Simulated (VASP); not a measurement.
# Geometry relaxation, with input and output: Si (part 1 of 2)

The run: geometry relaxation of Si (2 atoms in the cell). Method and program: Kohn-Sham DFT of a periodic cell, PBEsol, VASP PAW PBE potentials, recommended, no spin polarisation (VASP 6.6.1).

The structure derives from an entry of the Crystallography Open Database. It belongs to a series of runs on one base structure; here: relaxed at 7.75 GPa.

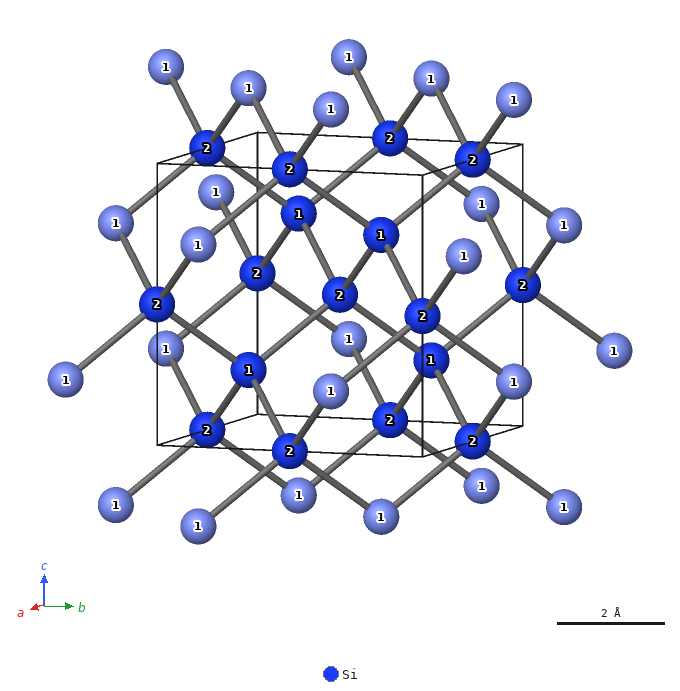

**Figure 1.** The starting structure (ball-and-stick view of the cell 4 times as large as that of the calculation, set on its symmetry axes, seen slightly off an axis; neighbours outside the cell are drawn fainter; atoms are numbered from 1 in the order of the input). Near neighbours in the crystal (not all of them lie inside the picture): Si has 4 Si at 2.30 Å.

## INCAR
```
SYSTEM = Si
  ALGO = Normal
  EDIFF = 1E-7
  EDIFFG = -0.002
  ENCUT = 600
  GGA = PS
  IBRION = 2
  ISIF = 3
  ISMEAR = 0
  LASPH = .True.
  LCHARG = .False.
  LREAL = .False.
  LWAVE = .False.
  NELM = 100
  NSW = 80
  PREC = Accurate
  PSTRESS = 77.5
  SIGMA = 0.01
```

## KPOINTS
```
k-points
0
Gamma
  12 12 12
  0 0 0
```

## POSCAR
```
Si
1.0
    0.0000000000      2.6535425719      2.6535425719
    2.6535425719      0.0000000000      2.6535425719
    2.6535425719      2.6535425719      0.0000000000
Si
2
Direct
    0.7500000000      0.7500000000      0.7500000000
    0.5000000000      0.5000000000      0.5000000000
```

Run as:
```bash
cat potpaw_PBE.64/Si/POTCAR > POTCAR
mpirun -np 1 vasp_std > vasp.out
```

## OSZICAR
```
N       E                     dE             d eps       ncg     rms          rms(c)
DAV:   1     0.101960769056E+02    0.10196E+02   -0.37757E+03  1152   0.914E+02
DAV:   2    -0.114210972802E+02   -0.21617E+02   -0.21124E+02  1736   0.906E+01
DAV:   3    -0.116963422943E+02   -0.27525E+00   -0.27525E+00  1424   0.133E+01
DAV:   4    -0.116976467186E+02   -0.13044E-02   -0.13044E-02  1888   0.102E+00
DAV:   5    -0.116976473105E+02   -0.59195E-06   -0.59195E-06  1464   0.204E-02    0.543E+00
DAV:   6    -0.115100934850E+02    0.18755E+00   -0.12740E-01  1416   0.183E+00    0.327E+00
DAV:   7    -0.114287983152E+02    0.81295E-01   -0.21140E-01  1416   0.244E+00    0.262E-01
DAV:   8    -0.114291422055E+02   -0.34389E-03   -0.52389E-03  1440   0.559E-01    0.773E-02
DAV:   9    -0.114291870913E+02   -0.44886E-04   -0.83252E-05  1760   0.781E-02    0.562E-02
DAV:  10    -0.114291962991E+02   -0.92078E-05   -0.12482E-05  1424   0.251E-02    0.137E-02
DAV:  11    -0.114291959781E+02    0.32101E-06   -0.29294E-07  1712   0.386E-03    0.219E-03
DAV:  12    -0.114291959286E+02    0.49483E-07   -0.11301E-07  1328   0.278E-03
   1 F= -.96216086E+01 E0= -.96216086E+01  d E =-.962161E+01
       N       E                     dE             d eps       ncg     rms          rms(c)
DAV:   1    -0.114318294536E+02   -0.26335E-02   -0.45066E-04  1424   0.124E-01    0.209E-02
DAV:   2    -0.114318205509E+02    0.89027E-05   -0.80104E-06  1560   0.194E-02    0.126E-02
DAV:   3    -0.114318156583E+02    0.48926E-05   -0.94154E-06  1448   0.157E-02    0.378E-03
DAV:   4    -0.114318155852E+02    0.73118E-07   -0.89382E-08  1224   0.278E-03
   2 F= -.96216060E+01 E0= -.96216060E+01  d E =0.256122E-05
       N       E                     dE             d eps       ncg     rms          rms(c)
DAV:   1    -0.114303812583E+02    0.14344E-02   -0.13676E-04  1400   0.682E-02    0.114E-02
DAV:   2    -0.114303788723E+02    0.23860E-05   -0.24454E-06  1512   0.108E-02    0.692E-03
DAV:   3    -0.114303780774E+02    0.79493E-06   -0.28839E-06  1376   0.868E-03    0.210E-03
DAV:   4    -0.114303781154E+02   -0.37976E-07   -0.26781E-08   864   0.155E-03
   3 F= -.96216148E+01 E0= -.96216148E+01  d E =-.619032E-05
```

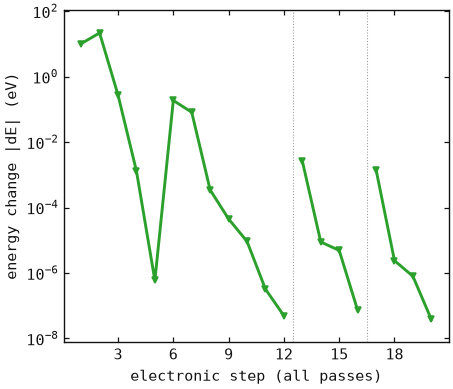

**Figure 2.** Convergence of the self-consistent field: energy change |dE| against the electronic step. Each stretch between dotted lines is the SCF of one geometry step of a relaxation. The 3 ionic steps take 4 to 12 electronic steps each. The density is held fixed in the first few steps, and dE rises again when its update begins.

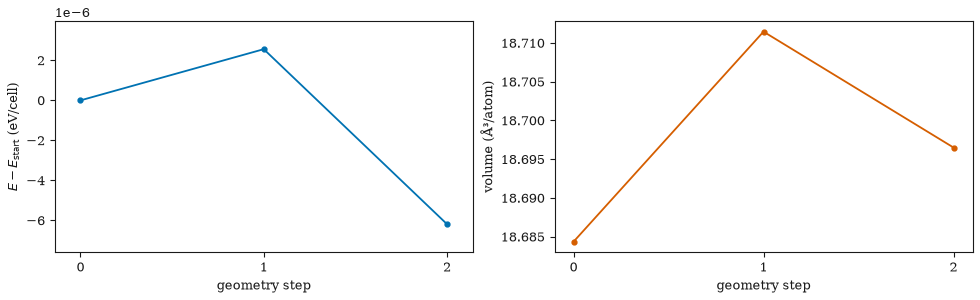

**Figure 3.** Progress of the relaxation, step by step (steps are counted from 0). After 2 geometry steps the energy has fallen by next to nothing (0.0 meV per cell of the calculation). All forces vanish by symmetry, so only the cell relaxes. No atom moves by more than 0.005 Å relative to the cell. 

## Parts of OUTCAR
```
SYSTEM = Si
   EDIFF = 1E-7
   EDIFFG = -0.002
   ENCUT = 600
   GGA = PS
   IBRION = 2
   ISIF = 3
   ISMEAR = 0
   LASPH = .True.
   LREAL = .False.
   NELM = 100
   NSW = 80
   PREC = Accurate
   PSTRESS = 77.5

 ion  position               nearest neighbor table
   1  0.750  0.750  0.750-   2 2.30   2 2.30   2 2.30   2 2.30
   2  0.500  0.500  0.500-   1 2.30   1 2.30   1 2.30   1 2.30

  LATTYP: Found a face centered cubic cell.
 ALAT       =     5.3070851438

  Lattice vectors:

 A1 = (   0.0000000000,   2.6535425719,   2.6535425719)
 A2 = (   2.6535425719,   0.0000000000,   2.6535425719)
 A3 = (   2.6535425719,   2.6535425719,   0.0000000000)

Analysis of symmetry for initial positions (statically):
=====================================================================
 Subroutine PRICEL returns:
 Original cell was already a primitive cell.

 Routine SETGRP: Setting up the symmetry group for a
 face centered cubic supercell.

 Subroutine GETGRP returns: Found 48 space group operations
 (whereof 24 operations were pure point group operations)
 out of a pool of 48 trial point group operations.

The static configuration has the point symmetry T_d .
 The point group associated with its full space group is O_h .

Analysis of symmetry for dynamics (positions and initial velocities):
=====================================================================
 Subroutine PRICEL returns:
 Original cell was already a primitive cell.

 Routine SETGRP: Setting up the symmetry group for a
 face centered cubic supercell.

 Subroutine GETGRP returns: Found 48 space group operations
 (whereof 24 operations were pure point group operations)
 out of a pool of 48 trial point group operations.

The dynamic configuration has the point symmetry T_d .
 The point group associated with its full space group is O_h .

 Subroutine INISYM returns: Found 48 space group operations
 (whereof 24 operations are pure point group operations),
 and found     1 'primitive' translations

----------------------------------------------------------------------------------------

                                     Primitive cell

  volume of cell :      37.3687

  direct lattice vectors                    reciprocal lattice vectors
     0.000000000  2.653542572  2.653542572    -0.188427352  0.188427352  0.188427352
     2.653542572  0.000000000  2.653542572     0.188427352 -0.188427352  0.188427352
     2.653542572  2.653542572  0.000000000     0.188427352  0.188427352 -0.188427352

  length of vectors
     3.752675894  3.752675894  3.752675894     0.326365747  0.326365747  0.326365747

  position of ions in fractional coordinates (direct lattice)
     0.750000000  0.750000000  0.750000000
     0.500000000  0.500000000  0.500000000

  ion indices of the primitive-cell ions
   primitive index   ion index
                 1           1
                 2           2

----------------------------------------------------------------------------------------

 KPOINTS: k-points

Automatic generation of k-mesh.
 Grid dimensions read from file:
 generate k-points for:   12   12   12

 Generating k-lattice:

  Cartesian coordinates                     Fractional coordinates (reciprocal lattice)
    -0.015702279  0.015702279  0.015702279     0.083333333  0.000000000  0.000000000
     0.015702279 -0.015702279  0.015702279     0.000000000  0.083333333  0.000000000
     0.015702279  0.015702279 -0.015702279     0.000000000  0.000000000  0.083333333

  Length of vectors
     0.027197146  0.027197146  0.027197146

  Shift w.r.t. Gamma in fractional coordinates (k-lattice)
     0.000000000  0.000000000  0.000000000

 Subroutine IBZKPT returns following result:
 ===========================================

 Found     72 irreducible k-points:

 Following reciprocal coordinates:
            Coordinates               Weight
  0.000000  0.000000  0.000000      1.000000
  0.083333  0.000000  0.000000      8.000000
  0.166667  0.000000  0.000000      8.000000
  0.250000  0.000000  0.000000      8.000000
  0.333333  0.000000  0.000000      8.000000
  0.416667  0.000000  0.000000      8.000000
  0.500000  0.000000  0.000000      4.000000
  0.083333  0.083333  0.000000      6.000000
  0.166667  0.083333  0.000000     24.000000
  0.250000  0.083333  0.000000     24.000000
  0.333333  0.083333  0.000000     24.000000
  0.416667  0.083333  0.000000     24.000000
  0.500000  0.083333  0.000000     24.000000
 -0.416667  0.083333  0.000000     24.000000
 -0.333333  0.083333  0.000000     24.000000
 -0.250000  0.083333  0.000000     24.000000
 -0.166667  0.083333  0.000000     24.000000
 -0.083333  0.083333  0.000000     12.000000
  0.166667  0.166667  0.000000      6.000000
  0.250000  0.166667  0.000000     24.000000
  0.333333  0.166667  0.000000     24.000000
  0.416667  0.166667  0.000000     24.000000
  0.500000  0.166667  0.000000     24.000000
 -0.416667  0.166667  0.000000     24.000000
 [... further k-points ...]
   k-points           NKPTS =     72   k-points in BZ     NKDIM =     72   number of bands    NBANDS=      8
   number of dos      NEDOS =    301   number of ions     NIONS =      2
   total plane-waves  NPLWV =  27000
   dimension x,y,z NGX =    30 NGY =   30 NGZ =   30
   dimension x,y,z NGXF=    60 NGYF=   60 NGZF=   60
   ions per type =               2
   NGX,Y,Z   is equivalent  to a cutoff of  13.29, 13.29, 13.29 a.u.
   NGXF,Y,Z  is equivalent  to a cutoff of  26.58, 26.58, 26.58 a.u.
 SYSTEM =  Si
   PREC   = accura    normal or accurate (medium, high low for compatibility)
   ISTART =      0    job   : 0-new  1-cont  2-samecut
   ICHARG =      2    charge: 1-file 2-atom 10-const
   ISPIN  =      1    spin polarized calculation?
   LNONCOLLINEAR =      F non collinear calculations
   LSORBIT =      F    spin-orbit coupling
   LASPH  =      T    aspherical Exc in radial PAW
   ENCUT  =  600.0 eV  44.10 Ry    6.64 a.u.   7.50  7.50  7.50*2*pi/ulx,y,z
   NELM   =    100;   NELMIN=  2; NELMDL= -5     # of ELM steps
   EDIFF  = 0.1E-06   stopping-criterion for ELM
   LREAL  =      F    real-space projection
   EDIFFG = -.2E-02   stopping-criterion for IOM
   NSW    =     80    number of steps for IOM
   IBRION =      2    ionic relax: 0-MD 1-quasi-New 2-CG
   NFREE  =      1    steps in history (QN), initial steepest desc. (CG)
   ISIF   =      3    stress and relaxation
   ISYM   =      2    0-nonsym 1-usesym 2-fastsym
   POTIM  = 0.5000    time-step for ionic-motion
   TEBEG  =    0.0;   TEEND  =   0.0 temperature during run
   PSTRESS=   77.5 pullay stress
   NELECT =       8.0000    total number of electrons
   NUPDOWN=      -1.0000    fix difference up-down
   EMIN   =  10.00;   EMAX   =-10.00  energy-range for DOS
   EFERMI =   0.00;   METHOD = LEGACY
   ISMEAR =     0;   SIGMA  =   0.01  broadening in eV -4-tet -1-fermi 0-gaus
   EFERMI_NEDOS =   21; number of points for ismear=-14 and -15
   IALGO  =     38    algorithm
   IMIX   =      4    mixing-type and parameters
     AMIX     =   0.40;   BMIX     =  1.00
     AMIX_MAG =   1.60;   BMIX_MAG =  1.00
  volume/ion in A,a.u.               =      18.68       126.09
  Fermi-wavevector in a.u.,A,eV,Ry     =   0.979344  1.850693 13.049557  0.959115
  Thomas-Fermi vector in A             =   2.110190
   LORBIT       =      0    0 simple, 1 ext, 2 COOP (PROOUT), +10 PAW based schemes
   GGA     = PS    functional components
   LHFCALC =     F    Hartree Fock is set to
   AEXX    =    0.0000 exact exchange contribution
   IVDW    =     0    specifies the selected vdW correction
   LEPSILON=     F    determine dielectric tensor
   LRPA    =     F    only Hartree local field effects (RPA)
 conjugate gradient relaxation of ions
 non-spin polarized calculation
 Gauss-broadening in eV      SIGMA  =   0.01
  energy-cutoff  :      600.00
  volume of cell :       37.37
 maximum number of plane-waves:      1283
```

The PBEsol cell relaxation behind this (2 atoms in its input) took 26 s of wall time on one MPI rank of Intel Xeon Platinum 8488C (Sapphire Rapids). The host was shared, so the time is rough.
